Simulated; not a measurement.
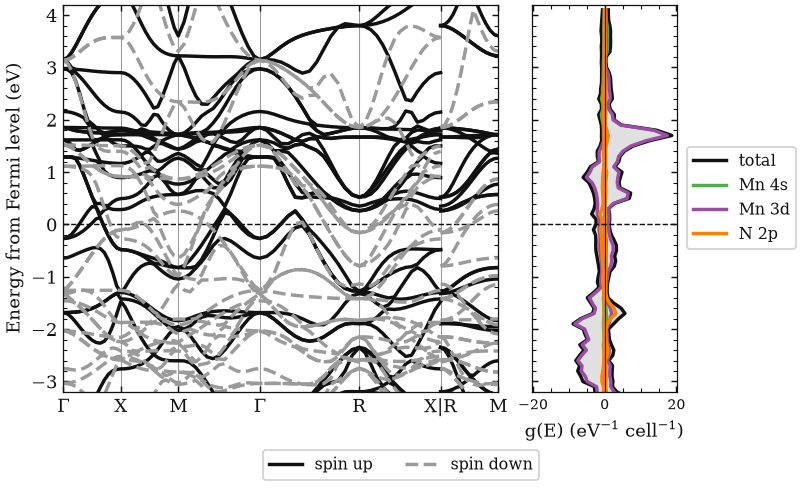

Band structure and density of states. Energies are counted from the Fermi level. The partial curves are projected on Löwdin-orthogonalised atomic shells. Spin-down states are drawn negative.

Structure: Mn₄N, space group Pm-3m (No. 221), 5 atoms in the cell.

Method: DFT PBE, scalar-relativistic, plane waves, PAW, spin-polarised, 10×10×10 k mesh, Gaussian smearing of 0.1 eV.

### Metal, semiconductor or insulator?

A metal: bands cross the Fermi level along this path.

### What carries the states at the Fermi level?

By projected weight, the states within 0.3 eV of the Fermi level are Mn 3d (65 %) and N 2p (25 %).

The run behind this (2 SCF iterations) took 2.3 min of wall time on one thread of Intel Xeon Platinum 8259CL (Skylake/Cascade Lake). Shared host; development build.
